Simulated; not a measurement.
**BeCr3 and its elements: formation energy from the elements, by script**

Is BeCr3 stable against its elements? The task is a formation energy from the elements, for BeCr3 and its elements.

Computed with an electronic-structure code, driven from Python. Level of theory: DFT PBEsol, plane waves, PAW.

## (1) The structure

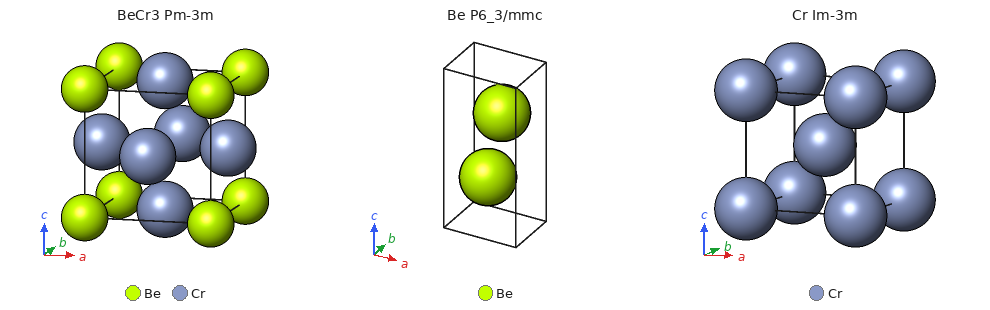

The starting structures, one conventional cell each, each at its own scale.

The script reads becr3_becr3.vasp:

```text
BeCr3
1.0
   3.51121400    0.00000000    0.00000000
   0.00000000    3.51121400    0.00000000
   0.00000000    0.00000000    3.51121400
Be Cr
1 3
Direct
   0.00000000    0.00000000    0.00000000
   0.00000000    0.50000000    0.50000000
   0.50000000    0.00000000    0.50000000
   0.50000000    0.50000000    0.00000000
```

Input file becr3_be.vasp:

```text
Be
1.0
   2.28530000    0.00000000    0.00000000
  -1.14265000    1.97912786    0.00000000
   0.00000000    0.00000000    3.58420000
Be
2
Direct
   0.33333333    0.66666667    0.25000000
   0.66666667    0.33333333    0.75000000
```

The script reads becr3_cr.vasp:

```text
Cr
1.0
  -1.44195000    1.44195000    1.44195000
   1.44195000   -1.44195000    1.44195000
   1.44195000    1.44195000   -1.44195000
Cr
1
Direct
   0.00000000    0.00000000    0.00000000
```

## (2) The code

formation.py

```python
# -*- coding: utf-8 -*-
from collections import Counter
import warnings

import dft as az
from ase.io import read
import numpy as np

POLARISED = {'BeCr3', 'Cr'}


def compute(name, crystal):
    calc = (
        crystal.calculation()
        .functional('PBEsol')
        .basis(520)
        .kpoints(spacing=0.27)
        .occupations('cold', width=0.1)
        .stress()
    )
    if name in POLARISED:
        calc = calc.spin('collinear')
    calc = calc.relax(force_tolerance=0.03, max_steps=40, cell=True)
    return calc.run()


def counts(outcome):
    return Counter(site.symbol for site in outcome.lattice.sites)

def formation_energy(outcome, mu):
    n = counts(outcome)
    return (outcome.report['energy_sigma0_ev'] - sum(k * mu[element] for element, k in n.items())) / sum(n.values())


def volume_per_atom(outcome):
    return abs(np.linalg.det(outcome.lattice.cell_ang)) / len(outcome.lattice.sites)

warnings.simplefilter('ignore')

phases = {}
atoms = read('becr3_becr3.vasp', format='vasp')
becr3 = az.Crystal.from_ase(atoms).moments(Cr=3.0)
phases['BeCr3'] = becr3
atoms = read('becr3_be.vasp', format='vasp')
be = az.Crystal.from_ase(atoms)
phases['Be'] = be
atoms = read('becr3_cr.vasp', format='vasp')
cr = az.Crystal.from_ase(atoms).moments(Cr=3.0)
phases['Cr'] = cr

done = {}
for name, crystal in phases.items():
    done[name] = compute(name, crystal)
    print(f'{name}: {done[name].report["energy_sigma0_ev"]:.4f} eV, {len(done[name].lattice.sites)} atoms')

references = {'Be': 'Be', 'Cr': 'Cr'}
mu = {element: done[name].report['energy_sigma0_ev'] / len(done[name].lattice.sites) for element, name in references.items()}

target = done['BeCr3']
heat = formation_energy(target, mu)
for element, value in mu.items():
    print(f'mu({element}) = {value:.4f} eV from {references[element]}, {volume_per_atom(done[references[element]]):.2f} A^3/atom')
print(f'formation energy of BeCr3: {heat:.4f} eV/atom = {96.4853 * heat:.1f} kJ/mol of atoms')
```

## (3) What the engine is handed

The package turns the script's settings into the engine's input (first run):

```yaml
crystal:
  lattice:
    - [3.511214, 0.0, 0.0]
    - [0.0, 3.511214, 0.0]
    - [0.0, 0.0, 3.511214]
  atoms:
    - { symbol: Be, position: [0.0, 0.0, 0.0] }
    - { symbol: Cr, position: [0.0, 0.5, 0.5] }
    - { symbol: Cr, position: [0.5, 0.0, 0.5] }
    - { symbol: Cr, position: [0.5, 0.5, 0.0] }
basis:
  ecutwfc: 520.0
kpoints:
  mp_grid:
    kspacing: 0.27
hamiltonian:
  xc: pbesol
magnetization:
  spin_polarized: true
  per_species:
    Cr: 3.0
scf:
  occupations:
    method: cold
    width: 0.1
relax:
  f_tol: 0.03
  max_steps: 40
  cell: {}
output:
  stress: true
```

## (4) Launch

Run with:

```bash
> python formation.py
```

Log:

```text
BeCr3: -10137.3744 eV, 4 atoms
Be: -180.7101 eV, 2 atoms
Cr: -3349.2000 eV, 1 atoms
mu(Be) = -90.3551 eV from Be, 7.83 A^3/atom
mu(Cr) = -3349.2000 eV from Cr, 11.12 A^3/atom
formation energy of BeCr3: 0.1452 eV/atom = 14.0 kJ/mol of atoms
```

Wall time 39 s (1 thread of Arm Neoverse V1, shared host); peak memory 0.49 GiB.

## (5) What changed from run to run

The engine's inputs for the other runs:

Run 2, against run 1:

```diff
@@ -3,3 +3,3 @@
-    - [3.511214, 0.0, 0.0]
-    - [0.0, 3.511214, 0.0]
-    - [0.0, 0.0, 3.511214]
+    - [2.2853, 0.0, 0.0]
+    - [-1.14265, 1.97912786, 0.0]
+    - [0.0, 0.0, 3.5842]
@@ -7,4 +7,2 @@
-    - { symbol: Be, position: [0.0, 0.0, 0.0] }
-    - { symbol: Cr, position: [0.0, 0.5, 0.5] }
-    - { symbol: Cr, position: [0.5, 0.0, 0.5] }
-    - { symbol: Cr, position: [0.5, 0.5, 0.0] }
+    - { symbol: Be, position: [0.3333333299999999, 0.66666667, 0.25] }
+    - { symbol: Be, position: [0.66666667, 0.33333333, 0.7500000000000001] }
@@ -18,4 +15,0 @@
-magnetization:
-  spin_polarized: true
-  per_species:
-    Cr: 3.0
```

Run 3, against run 1:

```diff
@@ -3,3 +3,3 @@
-    - [3.511214, 0.0, 0.0]
-    - [0.0, 3.511214, 0.0]
-    - [0.0, 0.0, 3.511214]
+    - [-1.44195, 1.44195, 1.44195]
+    - [1.44195, -1.44195, 1.44195]
+    - [1.44195, 1.44195, -1.44195]
@@ -7,4 +7 @@
-    - { symbol: Be, position: [0.0, 0.0, 0.0] }
-    - { symbol: Cr, position: [0.0, 0.5, 0.5] }
-    - { symbol: Cr, position: [0.5, 0.0, 0.5] }
-    - { symbol: Cr, position: [0.5, 0.5, 0.0] }
+    - { symbol: Cr, position: [0.0, 0.0, 0.0] }
```

## (6) The runs side by side

The 3 runs, in the order started:

```csv
run,system,space group at the end,spin polarised,energy (eV/atom),from the elements (meV/atom),final volume (Å³/atom),pressure (GPa),SCF cycles in all,CPU time (s)
1,BeCr3 (4 atoms),Pm-3m,yes,-2534.3436,145.2,10.44,-0.01,48,25
2,Be (2 atoms),P6_3/mmc,not set,-90.3551,0.0,7.83,0.00,18,3.3
3,Cr (1 atom),Im-3m,yes,-3349.2000,0.0,11.12,-0.02,40,9.3
```

Energies are extrapolated to zero smearing width, as in the script. Totals carry meaning only in balanced differences at one level of theory.

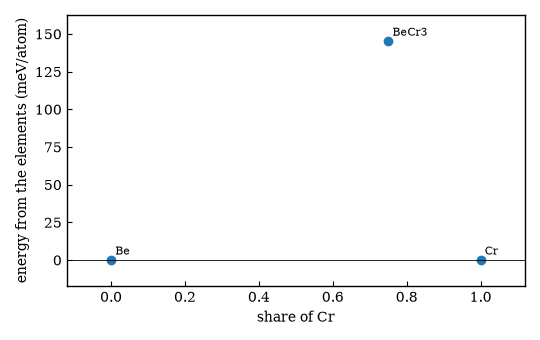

Energy from the elements against composition.

## (7) Path of the relaxation of run 1

The steps of the relaxation:

| step | energy from step 1 (eV/cell) | largest force component (eV/Å) | pressure (GPa) | volume (Å³) |
| --- | --- | --- | --- | --- |
| 1 | 0.0000 | 0.0000 | -7.79 | 43.29 |
| 2 | -0.0368 | 0.0000 | -1.86 | 42.10 |
| 3 | -0.0389 | 0.0000 | 0.11 | 41.74 |
| 4 | -0.0389 | 0.0000 | 0.00 | 41.75 |
| 5 | -0.0384 | 0.0000 | -0.01 | 41.75 |

Step 1 is the start. Step 5 repeats the geometry before it on a plane-wave basis chosen anew for that cell, so its energy need not be comparable with the rows above.

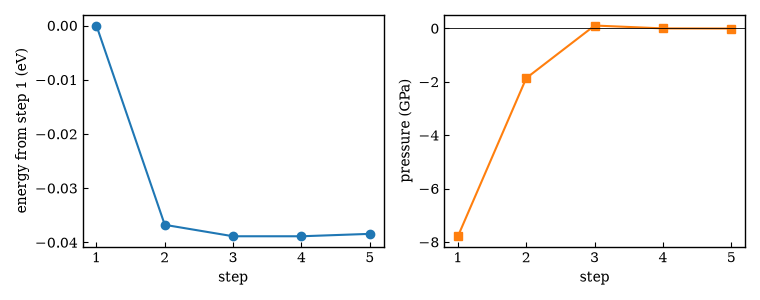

Energy and pressure along the relaxation.

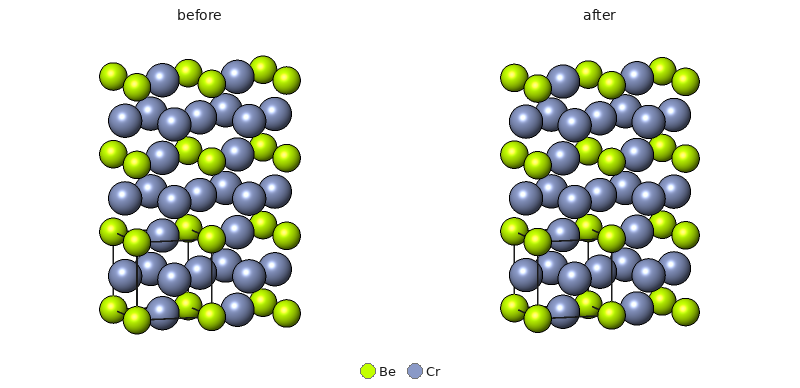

The structure before (left) and after (right) the relaxation, drawn at the same scale. The change is too small to see at this scale.

|  | before | after | change |
| --- | --- | --- | --- |
| a (Å) | 3.511 | 3.469 | -1.2 % |
| b (Å) | 3.511 | 3.469 | -1.2 % |
| c (Å) | 3.511 | 3.469 | -1.2 % |
| volume (Å³/atom) | 10.82 | 10.44 | -3.5 % |
| shortest distance (Å) | 2.483 | 2.453 | -1.2 % |
| space group (0.01 Å) | Pm-3m | Pm-3m | same |

The run keeps the 48 symmetry operations of the start, so it could not have lowered the symmetry.

## (8) How the relaxation of run 2 went

The steps of the relaxation:

```
step  E - E(step 1) (eV/cell)  largest force component (eV/Å)  pressure (GPa)  volume (Å³)
   1                   0.0000                          0.0000           -3.99        16.21
   2                  -0.0060                          0.0000           -1.75        15.89
   3                  -0.0072                          0.0000            0.16        15.64
   4                  -0.0072                          0.0000            0.01        15.66
   5                  -0.0072                          0.0000            0.00        15.66
   6                  -0.0072                          0.0000            0.00        15.66
```

Step 1 is the start. Step 6 repeats the geometry before it on a plane-wave basis chosen anew for that cell, so its energy need not be comparable with the rows above.

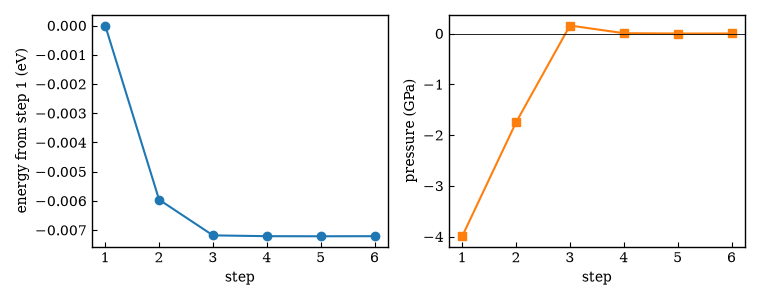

Energy and pressure along the relaxation.

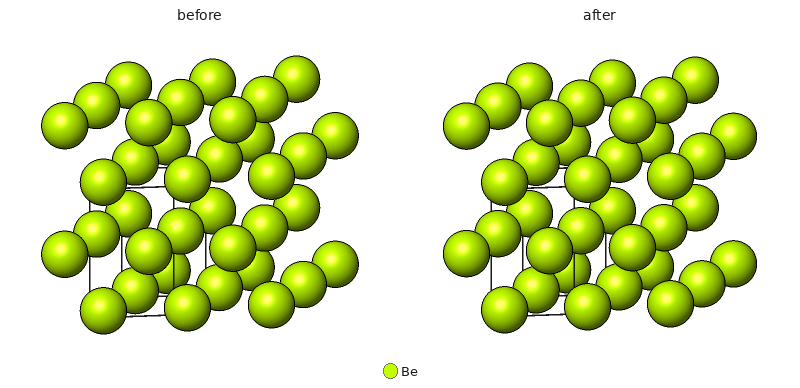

Before and after, at one scale. The change is too small to see at this scale.

|  | before | after | change |
| --- | --- | --- | --- |
| a (Å) | 2.285 | 2.256 | -1.3 % |
| b (Å) | 2.285 | 2.256 | -1.3 % |
| c (Å) | 3.584 | 3.555 | -0.8 % |
| volume (Å³/atom) | 8.11 | 7.83 | -3.4 % |
| shortest distance (Å) | 2.225 | 2.203 | -1.0 % |
| space group (0.01 Å) | P6_3/mmc | P6_3/mmc | same |

The run keeps the 24 symmetry operations of the start, so it could not have lowered the symmetry.

## (9) Results

```
                                 quantity           value
                         formation energy  0.1452 eV/atom
                            runs compared               3
energy of BeCr3 (run 1) from the elements    145 meV/atom
```

**Reading.** The formation energy is positive: at this level it would fall apart into its elements. The formation energy is +0.145 eV an atom (+14.0 kJ per mole of atoms), so BeCr3 lies above the reference phases. In run 1, the volume shrank by 3.5 % over 3 moves, and the space group stayed Pm-3m. In run 2, the volume shrank by 3.4 % over 4 moves, and the space group stayed P6_3/mmc. Caveats:
- The SCF didn't keep the moments it started from (some shrank, vanished or turned); what is printed is the state reached.
- For the metals among these cells the mesh is coarse, so their volumes and pressures are rough.
- The compound is the structure given, not necessarily its lowest; energies are at zero temperature, with no correction for gases. A semilocal functional's error on such energies is often 0.05 to 0.1 eV an atom, and 0.1 to 0.3 eV against gases such as O2 or F2. The starting moments were not kept in at least one run, so it stands on a weaker or other magnetic state than the one typed. Whether this is the phase that is stable at ambient conditions was not tested.
